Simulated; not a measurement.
# GaN (F-43m): Sb_Ga, q = −1

One charge state (−1) of a substitutional impurity in GaN (F-43m), run in a cell of 54 host atoms with 1 Ga taken out and 1 Sb put in.

Program: an electronic-structure code. Level of theory: plane-wave PAW DFT, r2SCAN; relaxation and single points of a defect supercell at fixed charge in a uniform background. Results are calculated unless marked as measured.

## 1. The structure

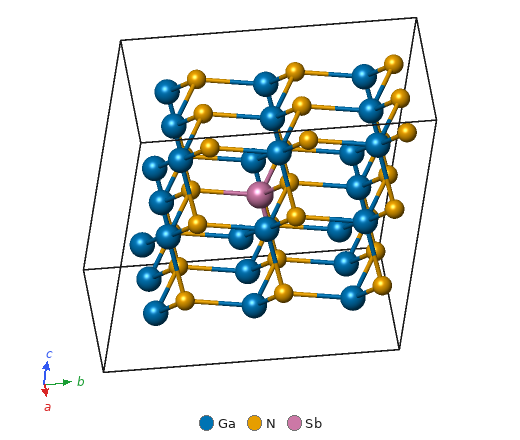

The starting structure, seen slightly off an axis (gallium blue, nitrogen orange, antimony pink).

The cell holds 54 atoms: 26 Ga, 27 N and 1 Sb. Cell: a = 9.542 Å, b = 9.542 Å, c = 9.542 Å, α = 60.0°, β = 60.0°, γ = 60.0°. It derives from GaN (space group F-43m). Nearest the centre at fractional (0.333, 0.667, 0.667): Sb35 at 0.00 Å, N30 at 1.95 Å, N18 at 1.95 Å, N34 at 1.95 Å, N36 at 1.95 Å, Ga33 at 3.18 Å, Ga17 at 3.18 Å, Ga29 at 3.18 Å. The cell carries charge −1.

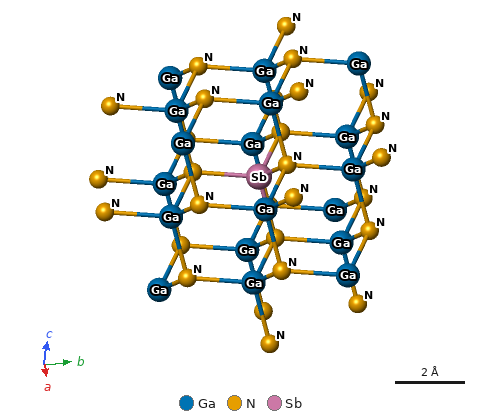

The atoms within 5 Å of the centre.

Structure file:

```xyz
54
Lattice="0.0000 6.7473 6.7473 6.7473 0.0000 6.7473 6.7473 6.7473 0.0000" Properties=species:S:1:pos:R:3 pbc="T T T"
Ga    0.0000    0.0000    0.0000
N     1.1245    1.1245    1.1245
Ga    2.2491    2.2491    0.0000
N     3.3736    3.3736    1.1245
Ga    4.4982    4.4982    0.0000
N     5.6227    5.6227    1.1245
Ga    2.2491    0.0000    2.2491
N     3.3736    1.1245    3.3736
Ga    4.4982    2.2491    2.2491
N     5.6227    3.3736    3.3736
Ga    6.7473    4.4982    2.2491
N     7.8718    5.6227    3.3736
Ga    4.4982    0.0000    4.4982
N     5.6227    1.1245    5.6227
Ga    6.7473    2.2491    4.4982
N     7.8718    3.3736    5.6227
Ga    8.9964    4.4982    4.4982
N    10.1209    5.6227    5.6227
Ga    0.0000    2.2491    2.2491
N     1.1245    3.3736    3.3736
Ga    2.2491    4.4982    2.2491
N     3.3736    5.6227    3.3736
Ga    4.4982    6.7473    2.2491
N     5.6227    7.8718    3.3736
Ga    2.2491    2.2491    4.4982
N     3.3736    3.3736    5.6227
Ga    4.4982    4.4982    4.4982
N     5.6227    5.6227    5.6227
Ga    6.7473    6.7473    4.4982
N     7.8718    7.8718    5.6227
Ga    4.4982    2.2491    6.7473
N     5.6227    3.3736    7.8718
Ga    6.7473    4.4982    6.7473
N     7.8718    5.6227    7.8718
Sb    8.9964    6.7473    6.7473
N    10.1209    7.8718    7.8718
Ga    0.0000    4.4982    4.4982
N     1.1245    5.6227    5.6227
Ga    2.2491    6.7473    4.4982
N     3.3736    7.8718    5.6227
Ga    4.4982    8.9964    4.4982
N     5.6227   10.1209    5.6227
Ga    2.2491    4.4982    6.7473
N     3.3736    5.6227    7.8718
Ga    4.4982    6.7473    6.7473
N     5.6227    7.8718    7.8718
Ga    6.7473    8.9964    6.7473
N     7.8718   10.1209    7.8718
Ga    4.4982    4.4982    8.9964
N     5.6227    5.6227   10.1209
Ga    6.7473    6.7473    8.9964
N     7.8718    7.8718   10.1209
Ga    8.9964    8.9964    8.9964
N    10.1209   10.1209   10.1209
```

The host's dielectric constants go in as inputs: 6.00 for the electrons alone, 10.56 with the ions, computed on the host (DFPT, PBEsol, on the r2SCAN cell), and a cell off the functional's own equilibrium shifts the ionic part.

The cell's shortest repeat is 9.5 Å.

Spin is on, and the cell's moment is fixed at 1 μB.

## 2. Relaxing the atoms, r2SCAN

Each atom starts 0.05 Å or so off its site in a random direction: a symmetric start keeps its symmetry, and would miss off-centre moves and Jahn–Teller distortions. Forces are taken on a 2×2×2 shifted mesh. The cell holds 1 electron more than the neutral one, with a uniform background that keeps it neutral on the whole. The electron count is odd, so at least one spin is unpaired; this run locks the moment at 1 μB.

Input file qm1_M1.relax/input.yaml:

```yaml
crystal:
  lattice:
    - [0.0, 6.74729083, 6.74729083]
    - [6.74729083, 0.0, 6.74729083]
    - [6.74729083, 6.74729083, 0.0]
  atoms:
    - { symbol: Ga, position: [0.0, 0.0, 0.0] }
    - { symbol: "N", position: [0.08333333, 0.08333333, 0.08333333] }
    - { symbol: Ga, position: [0.0, 0.0, 0.33333333] }
    - { symbol: "N", position: [0.08333333, 0.08333333, 0.41666667] }
    - { symbol: Ga, position: [0.0, 0.0, 0.66666667] }
    - { symbol: "N", position: [0.08333333, 0.08333333, 0.75] }
    - { symbol: Ga, position: [0.0, 0.33333333, 0.0] }
    - { symbol: "N", position: [0.08333333, 0.41666667, 0.08333333] }
    - { symbol: Ga, position: [0.0, 0.33333333, 0.33333333] }
    - { symbol: "N", position: [0.08333333, 0.41666667, 0.41666667] }
    - { symbol: Ga, position: [0.0, 0.33333333, 0.66666667] }
    - { symbol: "N", position: [0.08333333, 0.41666667, 0.75] }
    - { symbol: Ga, position: [0.0, 0.66666667, 0.0] }
    - { symbol: "N", position: [0.08333333, 0.75, 0.08333333] }
    - { symbol: Ga, position: [0.0, 0.66666667, 0.33333333] }
    - { symbol: "N", position: [0.08333333, 0.75, 0.41666667] }
    - { symbol: Ga, position: [0.0, 0.66666667, 0.66666667] }
    - { symbol: "N", position: [0.08333333, 0.75, 0.75] }
    - { symbol: Ga, position: [0.33333333, 0.0, 0.0] }
    - { symbol: "N", position: [0.41666667, 0.08333333, 0.08333333] }
    - { symbol: Ga, position: [0.33333333, 0.0, 0.33333333] }
    - { symbol: "N", position: [0.41666667, 0.08333333, 0.41666667] }
    - { symbol: Ga, position: [0.33333333, 0.0, 0.66666667] }
    - { symbol: "N", position: [0.41666667, 0.08333333, 0.75] }
    - { symbol: Ga, position: [0.33333333, 0.33333333, 0.0] }
    - { symbol: "N", position: [0.41666667, 0.41666667, 0.08333333] }
    - { symbol: Ga, position: [0.33333333, 0.33333333, 0.33333333] }
    - { symbol: "N", position: [0.41666667, 0.41666667, 0.41666667] }
    - { symbol: Ga, position: [0.33333333, 0.33333333, 0.66666667] }
    - { symbol: "N", position: [0.41666667, 0.41666667, 0.75] }
    - { symbol: Ga, position: [0.33333333, 0.66666667, 0.0] }
    - { symbol: "N", position: [0.41666667, 0.75, 0.08333333] }
    - { symbol: Ga, position: [0.33333333, 0.66666667, 0.33333333] }
    - { symbol: "N", position: [0.41666667, 0.75, 0.41666667] }
    - { symbol: Sb, position: [0.33333333, 0.66666667, 0.66666667] }
    - { symbol: "N", position: [0.41666667, 0.75, 0.75] }
    - { symbol: Ga, position: [0.66666667, 0.0, 0.0] }
    - { symbol: "N", position: [0.75, 0.08333333, 0.08333333] }
    - { symbol: Ga, position: [0.66666667, 0.0, 0.33333333] }
    - { symbol: "N", position: [0.75, 0.08333333, 0.41666667] }
    - { symbol: Ga, position: [0.66666667, 0.0, 0.66666667] }
    - { symbol: "N", position: [0.75, 0.08333333, 0.75] }
    - { symbol: Ga, position: [0.66666667, 0.33333333, 0.0] }
    - { symbol: "N", position: [0.75, 0.41666667, 0.08333333] }
    - { symbol: Ga, position: [0.66666667, 0.33333333, 0.33333333] }
    - { symbol: "N", position: [0.75, 0.41666667, 0.41666667] }
    - { symbol: Ga, position: [0.66666667, 0.33333333, 0.66666667] }
    - { symbol: "N", position: [0.75, 0.41666667, 0.75] }
    - { symbol: Ga, position: [0.66666667, 0.66666667, 0.0] }
    - { symbol: "N", position: [0.75, 0.75, 0.08333333] }
    - { symbol: Ga, position: [0.66666667, 0.66666667, 0.33333333] }
    - { symbol: "N", position: [0.75, 0.75, 0.41666667] }
    - { symbol: Ga, position: [0.66666667, 0.66666667, 0.66666667] }
    - { symbol: "N", position: [0.75, 0.75, 0.75] }
  host:
    repeats: [3, 3, 3]
    atoms:
      - { symbol: Ga, position: [0.0, 0.0, 0.0] }
      - { symbol: "N", position: [0.25, 0.25, 0.25] }
total_charge: -1
basis:
  ecutwfc: 500
  xc_grid: 2
hamiltonian:
  xc: r2scan
  pseudopotentials: { kind: paw, paw: { folder: soft_1 } }
kpoints:
  mp_grid: { grid: [2, 2, 2], shift: [0.5, 0.5, 0.5] }
magnetization:
  spin_polarized: true
  initial_magnetization: 1
  spin_locking: { lock_magnetization: hard }
scf:
  occupations: { method: fixed }
  max_iter: 100
output:
  forces: true
  charged_corrections:
    epsilon: 6.0
    static_epsilon: 10.56
    defect_position: [0.333333, 0.666667, 0.666667]
relax:
  f_tol: 0.02
  max_steps: 80
  random_displacement: { amplitude: 0.05, seed: 3481 }
checkpoint:
  write: "../qm1_M1.relax.run"
  compress: false
  write_wavefunctions: true
  write_every: 100000
```

On the command line:

```console
> dft run input.yaml --threads 4 --pin off --max-ram 15073MiB --backend cpu --events-out ev --progress --plain --runs-dir out
```

Numbers of over 12 decimals in the logs are rounded to 6 here.

Log:

```text
[... repeated set-up lines and file paths are left out, and long positions are rounded to six places ...]
Warning: This run holds its total moment fixed (magnetization.spin_locking.lock_magnetization: hard) and mixes its density by anderson or broyden (scf.mixing.algorithm, typed or taken by auto). [...]
Engine: dft, aarch64-unknown-linux-gnu
Pseudopotentials: kind: paw
Pseudopotential: Ga, paw, valence charge 13, recommended cutoff 500 eV (meta_gga), soft_1/Ga.paw
Pseudopotential: N, paw, valence charge 5, recommended cutoff 500 eV (meta_gga), soft_1/N.paw
Pseudopotential: Sb, paw, valence charge 15, recommended cutoff 500 eV (meta_gga), soft_1/Sb.paw
Functional definition: r2SCAN
  parameter k0 = 0.174
  parameter k1 = 0.065
  parameter a1 = 4.9479
  exchange = r2scan_x(k0 = k0, k1 = k1, a1 = a1)
  correlation = r2scan_c
Crystal: 54 atoms, lattice volume = 614.353 Å³
Basis set: ecut = 500 eV, 15593 PW (Γ), exchange–correlation on 144×144×144 points (8 copies of the dense FFT grid, shifted against one another)
Bands: 299, of which v1, the nominal top of the filled ones, is band 245 counted from 1 (244 counted from 0)
Symmetry: 1 space group operations
k-points: 4 of 8 (time reversal used)
Non-local potential: Ga, projectors of the file, l = 0: 2, l = 1: 2, l = 2: 3, l = 3: 1
Non-local potential: N, projectors of the file, l = 0: 2, l = 1: 2, l = 2: 1
Non-local potential: Sb, projectors of the file, l = 0: 2, l = 1: 2, l = 2: 2, l = 3: 1
PAW form: soft (Blöchl's): semilocal exchange-correlation on the pseudo side does not see the compensation charge
PAW frozen core: Ga, regenerated for the run's functional (the file was generated under x = pbe(κ = 0.804, μ = 0.219515), c = pbe(β = 0.066725))
PAW frozen core: N, regenerated for the run's functional (the file was generated under x = pbe(κ = 0.804, μ = 0.219515), c = pbe(β = 0.066725))
PAW frozen core: Sb, regenerated for the run's functional (the file was generated under x = pbe(κ = 0.804, μ = 0.219515), c = pbe(β = 0.066725))
PAW one-centre angular grid: Ga, 590 points (default); XC on 160 Gauss nodes
PAW one-centre angular grid: N, 302 points (default); XC on 160 Gauss nodes
PAW one-centre angular grid: Sb, 590 points (default); XC on 160 Gauss nodes
Initial density: superposition of atomic densities (chi_scale 0.1, normalization cell, long waves kept (reshape's long-wave potential 0.07 eV rms))
Starting moments: Σ|m| = 1 μB on 54 of 54 sites
Initial wavefunctions: pseudopotential atomic-orbital guess
Functional: x = r2scan, c = r2scan; τ floored in thin density (d = 2e-4 eV/Å³)
SCF iter   1: F=—  HF=-115462.399126 eV  |F-HF|=—  |Δ(HF+E_count)|=         —  Δρ=5.62e-2 (↑5.43e-2 ↓5.62e-2)  dr2=7.03e1  dr2_τ=2.05e0  dr2_m=2.68e-2  M=1.000 μB ∫|m|=1.032 μB  β_m=1.20  ethr=3.10e-3  ⟨swp⟩=4.2  Hψ=7108  notcnv=0  defer=398
preconditioner: auto → Resta (q_TF=auto, 2.626 Å⁻¹)  ε∞=4.4  [insulator: Δε(μ)=0.241 eV  Ē_g=17.989 eV  n_scr=168 (ndim 8)  ℏωp=33.1 eV  f_vac=0.000  ε∞_Penn≈4.4]
spin=Collinear: Resta preconditioning applied to the charge; magnetization (m = ρ↑ − ρ↓) channel mixes plain (no charge-response kernel on spin).
SCF iter   2: F=—  HF=-115451.236014 eV  |F-HF|=—  |Δ(HF+E_count)|=    1.12e1  Δρ=3.49e-2 (↑3.49e-2 ↓3.44e-2)  dr2=2.38e1  dr2_τ=1.04e-1  dr2_m=2.42e-3  M=1.000 μB ∫|m|=1.063 μB  β_m=1.20  ethr=3.10e-3  ⟨swp⟩=2.1  Hψ=4564  notcnv=0  defer=409  κ⁻¹=1.0e0(r=1)
SCF iter   3: F=—  HF=-115449.431858 eV  |F-HF|=—  |Δ(HF+E_count)|=    1.80e0  Δρ=1.68e-2 (↑1.68e-2 ↓1.68e-2)  dr2=3.52e0  dr2_τ=2.34e-2  dr2_m=4.64e-3  M=1.000 μB ∫|m|=1.043 μB  β_m=1.20  ethr=3.10e-3  ⟨swp⟩=2.8  Hψ=3952  notcnv=0  defer=414  κ⁻¹=7.0e-2(r=2)
SCF iter   4: F=—  HF=-115449.558392 eV  |F-HF|=—  |Δ(HF+E_count)|=   1.27e-1  Δρ=9.87e-3 (↑9.87e-3 ↓9.81e-3)  dr2=1.23e0  dr2_τ=1.15e-2  dr2_m=2.32e-4  M=1.000 μB ∫|m|=1.033 μB  β_m=1.20  ethr=7.20e-4  ⟨swp⟩=2.0  Hψ=2645  notcnv=0  defer=415  κ⁻¹=1.0e-2(r=3)
SCF iter   5: F=—  HF=-115449.511330 eV  |F-HF|=—  |Δ(HF+E_count)|=   4.71e-2  Δρ=2.11e-3 (↑1.94e-3 ↓2.11e-3)  dr2=5.93e-2  dr2_τ=6.70e-4  dr2_m=7.51e-4  M=1.000 μB ∫|m|=1.051 μB  β_m=1.20  ethr=2.51e-4  ⟨swp⟩=3.0  Hψ=3966  notcnv=0  defer=417  κ⁻¹=3.2e-4(r=4)
SCF iter   6: F=—  HF=-115449.541841 eV  |F-HF|=—  |Δ(HF+E_count)|=   3.05e-2  Δρ=1.34e-3 (↑1.22e-3 ↓1.34e-3)  dr2=2.04e-2  dr2_τ=1.50e-4  dr2_m=2.60e-4  M=1.000 μB ∫|m|=1.031 μB  β_m=1.20  ethr=1.21e-5  ⟨swp⟩=3.1  Hψ=3930  notcnv=0  defer=420  κ⁻¹=1.8e-4(r=5)
SCF iter   7: F=—  HF=-115449.552641 eV  |F-HF|=—  |Δ(HF+E_count)|=   1.08e-2  Δρ=8.79e-4 (↑8.79e-4 ↓8.73e-4)  dr2=9.32e-3  dr2_τ=5.49e-5  dr2_m=3.94e-5  M=1.000 μB ∫|m|=1.032 μB  β_m=1.20  ethr=4.18e-6  ⟨swp⟩=3.0  Hψ=3742  notcnv=0  defer=420  κ⁻¹=5.7e-5(r=6)
SCF iter   8: F=—  HF=-115449.557994 eV  |F-HF|=—  |Δ(HF+E_count)|=   5.35e-3  Δρ=2.31e-4 (↑1.70e-4 ↓2.31e-4)  dr2=5.25e-4  dr2_τ=5.44e-6  dr2_m=2.54e-5  M=1.000 μB ∫|m|=1.035 μB  β_m=1.20  ethr=1.91e-6  ⟨swp⟩=2.0  Hψ=4216  notcnv=0  defer=420  κ⁻¹=1.2e-5(r=7)
SCF iter   9: F=—  HF=-115449.557985 eV  |F-HF|=—  |Δ(HF+E_count)|=   9.42e-6  Δρ=1.19e-4 (↑1.19e-4 ↓1.16e-4)  dr2=2.14e-4  dr2_τ=1.27e-6  dr2_m=9.44e-7  M=1.000 μB ∫|m|=1.034 μB  β_m=1.20  ethr=1.07e-7  ⟨swp⟩=2.0  Hψ=2644  notcnv=0  defer=420  κ⁻¹=2.5e-6(r=8)
[...]
relax step   7: F+E_penalty+E_count = -115452.62799714 eV  Δ(F+E_penalty+E_count) = -3.244e-3 eV  max|allowed force component| = 6.849e-2 eV/Å  Δτ_max = 0.0245 Å  (9 SCF iters, dr2 threshold 7.73e-7 eV, accepted)
[...]
relax step   8: F+E_penalty+E_count = -115452.63045188 eV  Δ(F+E_penalty+E_count) = -2.455e-3 eV  max|allowed force component| = 1.055e-2 eV/Å  Δτ_max = 0.0177 Å  (9 SCF iters, accepted)
NSCF: frozen V_eff on 4 k-points
the band table was solved once a step of the walk had ended and its energy, with any forces and stress, was formed, with the checks that follow a solve (9418 applications of the Hamiltonian). They found nothing against the state; [...]
iter 1 solved again at ethr=7.29e-12 eV; its pass at ethr=3.10e-3 eV (dr2=3.57e-8 eV) is discarded
SCF iter   1: F=—  HF=-115452.630452 eV  |F-HF|=—  |Δ(HF+E_count)|=         —  Δρ=1.55e-6 (↑1.55e-6 ↓1.53e-6)  dr2=3.57e-8  dr2_τ=2.56e-10  dr2_m=3.60e-10  M=1.000 μB ∫|m|=1.078 μB  β_m=1.20  ethr=7.29e-12  ⟨swp⟩=1.0  Hψ=6640  notcnv=0
SCF iter   2: F=-115452.630452 eV  HF=-115452.630452 eV  |F-HF|=1.75e-8  |Δ(HF+E_count)|=   1.75e-8  Δρ=1.21e-6 (↑1.21e-6 ↓1.17e-6)  dr2=2.26e-8  dr2_τ=1.33e-10  dr2_m=3.54e-11  M=1.000 μB ∫|m|=1.078 μB  ethr=7.29e-12  ⟨swp⟩=3.0  Hψ=5571  notcnv=0
SCF 9 converged in 2 iterations: F = -115452.630452 eV  dr2 = 2.26e-8
NSCF: frozen V_eff on 4 k-points
the band table was solved once a step of the walk had ended and its energy, with any forces and stress, was formed, with the checks that follow a solve (7168 applications of the Hamiltonian). They found nothing against the state; [...]
SCF converged after 2 iterations
Stability not checked: this state was not tested for a lower state beside it, because the mixer in use, unlike msr1, does not test its closes by its own steps (another_mixer; see scf.mixing.algorithm and scf.lower_state_search)
Magnetization: 1.0000 μB (245.0000 up, 244.0000 down)
Absolute magnetization: 1.0847 μB (∫|ρ↑−ρ↓|, with the PAW one-centre terms)
Spin contamination: 0.0042 ħ² per cell (⟨S²⟩ above its minimum at these occupations)
Per-site moments (μB) at R_I (Å): [(0.000761157, 0.803428), (0.00376737, 0.802240), (0.00111242, 0.797159), [... 51 left out ...]
Free energy (F): -115452.630452 eV
Harris-Foulkes:  -115452.630452 eV  (|F-HF|=1.75e-8)
Internal energy: -115452.630452 eV  (E = F + TS)
E sigma→0 (E₀):  -115452.630452 eV
Fermi energy:    12.800419 (↑ 12.841110, ↓ 12.068226) eV
--- Per-component energies (eV) ---
  E_band       = -411.304867
  E_kinetic    = 6579.942984
  E_local      = -38077.814994  (includes V_loc(G=0)·N_el)
  E_nonlocal   = -949.291860
  E_hartree    = 23906.936040
  E_xc         = -3180.088026
  E_vxc        = -3845.646786  (∫ρ·V_xc dr)
  E_paw        = -60373.221092  (= ΣΔE_a)
  E_vpaw       = -12142.948719  (= ΣTr[D̂ρ^β])
  E_aug_tail   = 0.000528  (compensation charges beyond the density's cutoff)
  E_vtau       = 210.582084  (kinetic-family band-sum trace: ∫τ·v_τ [+ j·A + Jᵃ·Aᵃ] dr)
  E_ewald      = -43341.822140
  E_core_change = -17.271892  (= ΣΔE_core)
  E_smearing   = -0.000000  (= −TS)
  E_closure    = 0.000000  (closes the sum)
  E_deformation_potential = -18.333498  (in the stress; not in F)
  Σ components = -115452.630452   (vs F -115452.630452, Δ=0.00e0)
--- Forces (eV/Å), atoms counted from 1 ---
  atom   1  Ga     0.00187134    -0.00324764     0.00112889
  atom   2  N      0.00161724     0.00292750    -0.00047165
  [... 14 atoms left out ...]
  atom  17  Ga    -0.00177947     0.00097418     0.00071711
  atom  18  N     -0.00160418     0.00256485     0.00380048
  [... 6 atoms left out ...]
  atom  25  Ga    -0.00307371    -0.00551945     0.00715362
  [... 3 atoms left out ...]
  atom  29  Ga    -0.00273498    -0.01066977    -0.00349236
  atom  30  N      0.00600703     0.00251177     0.00558381
  [... 2 atoms left out ...]
  atom  33  Ga     0.00137667     0.00145254    -0.00229985
  atom  34  N      0.00413387     0.00464907    -0.00144932
  atom  35  Sb     0.00239782     0.00039132     0.00429029
  atom  36  N     -0.00420564    -0.00574814    -0.00314301
  [... 10 atoms left out ...]
  atom  47  Ga     0.00591224    -0.00494280    -0.00323307
  [... 7 atoms left out ...]
  max |Σ_I F_I| component: 6.11e-3 eV/Å
--- Charged-cell corrections in eV (Makov–Payne, q = -1.000 e, ε = 10.560) ---
  F (periodic)     = -115452.630452  (uncorrected; the corrections below are reported, never added to it)
  E_corr1          = +0.231646  (monopole, q²α_M/2εL)
  F Makov-Payne    = -115452.398806  (F + E_corr1; no measured alignment; for a localised charge, not one spread in a band: unchecked)
  no potential alignment in this run, which stands beside a crystal: run the host's input off dft write-host-input, and read the two finished runs by dft place-levels (neither reads a slab, a wire or a sheet, whose cell leaves a vacuum)
--- Band table (eV; the first three rows and the last of 8) ---
  k-point 0 ↑: bands = ["-18.5322", "-18.5322", "-18.3890", "-18.3890", [... 291 left out ...] "19.3666", "19.3911", "19.3917", "19.9586"]
  k-point 1 ↑: bands = ["-18.5322", "-18.5322", "-18.3890", "-18.3890", [... 291 left out ...] "18.9796", "19.1087", "19.4248", "19.6696"]
  [... further k-points left out ...]
--- Relaxed structure (8 steps of the walk, 8 accepted, 0 SCFs on fresh bases) ---
  F+E_penalty+E_count = -115452.63045188 eV   max|allowed force component| = 1.055e-2 eV/Å
  atoms:
    - { symbol: Ga, position: [0.000114, -0.000296, 0.001568] }
    - { symbol: N, position: [0.083347, 0.083274, 0.085018] }
    [... 14 atoms left out ...]
    - { symbol: Ga, position: [-0.000115, 0.665881, 0.667668] }
    - { symbol: N, position: [0.044461, 0.766848, 0.768711] }
    [... 6 atoms left out ...]
    - { symbol: Ga, position: [0.334470, 0.327845, 0.008281] }
    [... 3 atoms left out ...]
    - { symbol: Ga, position: [0.332759, 0.332958, 0.667751] }
    - { symbol: N, position: [0.433706, 0.377546, 0.768724] }
    [... 2 atoms left out ...]
    - { symbol: Ga, position: [0.332671, 0.665904, 0.334824] }
    - { symbol: N, position: [0.433648, 0.766866, 0.379458] }
    - { symbol: Sb, position: [0.317446, 0.650551, 0.652473] }
    - { symbol: N, position: [0.419616, 0.752652, 0.754606] }
    [... 10 atoms left out ...]
    - { symbol: Ga, position: [0.673258, 0.327853, 0.669488] }
    [... 7 atoms left out ...]
```

It took 16 min on 4 threads of Arm Neoverse V2, shared host; peak memory 6.2 GiB.

(Continued in part 2 of 2.)

[Logs are printed without paths, hosts, clocks, repeated set-up lines and the standing remarks that a program may print on its own settings, such as how far it seeks lower states.]

[Hosts, paths, dates, database ids (printed as entryN), source tags and the programs' standing remarks are cut or masked in the printed files.]

[A defect's name tells the site on which it was built; relaxed atoms can leave that site.]

[For some hosts the program warned that the k-mesh of the response run may be too coarse for force constants and the static dielectric constant; such warnings are not shown here.]
